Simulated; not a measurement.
Single-point calculation, with input and output: C2H11GeNSi

The run: single-point calculation of C2H11GeNSi. Method and program: RKS PBE-d4/cc-pVTZ-rifit.

Some settings of this run were made unusual or wrong on purpose. The geometry comes from this level: PBE0-D4/def2-TZVP.

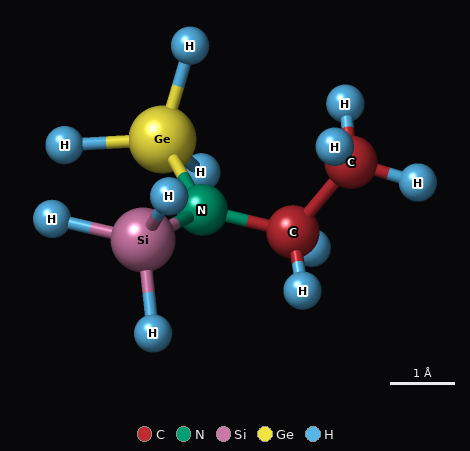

The input geometry (ball-and-stick view, seen at a tilt). Sticks mark near contacts. Bond lengths as drawn: C–C 1.52 Å, C–H 1.09 to 1.10 Å, C–N 1.46 Å, Ge–H 1.53 to 1.54 Å, Ge–N 1.84 Å, H–Si 1.49 Å and N–Si 1.72 Å.

**Input**
```yaml
crystal:
  periodic: [false, false, false]
  atoms:
    - {symbol: C, position_ang: [0.876027, 0.898675, -1.517535]}
    - {symbol: C, position_ang: [-0.234796, -0.067107, -1.140012]}
    - {symbol: N, position_ang: [-0.327138, -0.335990, 0.293151]}
    - {symbol: Si, position_ang: [0.515240, -1.695593, 0.921773]}
    - {symbol: Ge, position_ang: [-1.157467, 0.935986, 1.334150]}
    - {symbol: H, position_ang: [1.848230, 0.518284, -1.195635]}
    - {symbol: H, position_ang: [0.726879, 1.874171, -1.047467]}
    - {symbol: H, position_ang: [0.908114, 1.048956, -2.599897]}
    - {symbol: H, position_ang: [-0.084400, -1.017886, -1.667251]}
    - {symbol: H, position_ang: [-1.196182, 0.321170, -1.499721]}
    - {symbol: H, position_ang: [0.155172, -1.840646, 2.355668]}
    - {symbol: H, position_ang: [0.133983, -2.922481, 0.165106]}
    - {symbol: H, position_ang: [2.001166, -1.580421, 0.822544]}
    - {symbol: H, position_ang: [-0.272224, 2.181677, 1.551293]}
    - {symbol: H, position_ang: [-1.484647, 0.295166, 2.688465]}
    - {symbol: H, position_ang: [-2.430857, 1.363441, 0.579668]}
basis:
  gaussian: {orbitals: cc-pVTZ-rifit}
hamiltonian: {xc: {name: PBE}, dispersion: d4}
```

Launched with:
```bash
dft run in.yaml --threads 4 --pin off --events-out ev --progress --plain --max-ram 11315MiB
```

**Log**
```
Functional definition: PBE
  name "PBE"
  cite "Perdew, Burke & Ernzerhof, Phys. Rev. Lett. 77, 3865 (1996) doi:10.1103/PhysRevLett.77.3865"
  parent pbe
  parameter kappa = 0.804
  parameter beta = 0.06672455060314922
  exchange = pbe_x(kappa = kappa, mu = beta*pi^2/3)
  correlation = pbe_c(beta = beta)
2440 factors; their error is unknown
mean field evaluation 1: about -56701.0104 eV, gradient 5.1e1 eV
mean field evaluation 2: about -56686.5192 eV, gradient 9.4e1 eV
mean field evaluation 4: about -56706.4045 eV, gradient 6.2e0 eV
mean field evaluation 8: about -56706.4870 eV, gradient 3.4e-1 eV
mean field evaluation 16: about -56706.4751 eV, gradient 4.2e-4 eV
mean field -56706.47514873 eV, -2083.9245246863 hartree, gradient 1.2e-5 eV, S^2 0.000000; 0 other end points of the search recorded, 0 dependent functions left out
reference -56706.47517409 eV, -2083.9245256186 hartree; 38, 38 occupied and 823, 823 virtual orbitals, 2440 factors
Total energy: -56706.87252807 eV, -2083.9391281077 hartree
```

**Outcome**

| quantity | value |
| --- | --- |
| outcome | converged |
| total energy | −56706.8725 eV |
| mean-field energy | −56706.4752 eV |
| dispersion energy | −0.3974 eV |
| SCF solution under orbital rotations | stable |
| hardware | 4 threads of Arm Neoverse V1, 23 GiB of memory available, shared host |
| wall time | 14 s (CPU time 49 s) |
| peak memory | 3.7 GiB |

**What went wrong**

The input was spoiled on purpose: basis. The run converged all the same; its numbers are those of the faulty input and shouldn't be used.
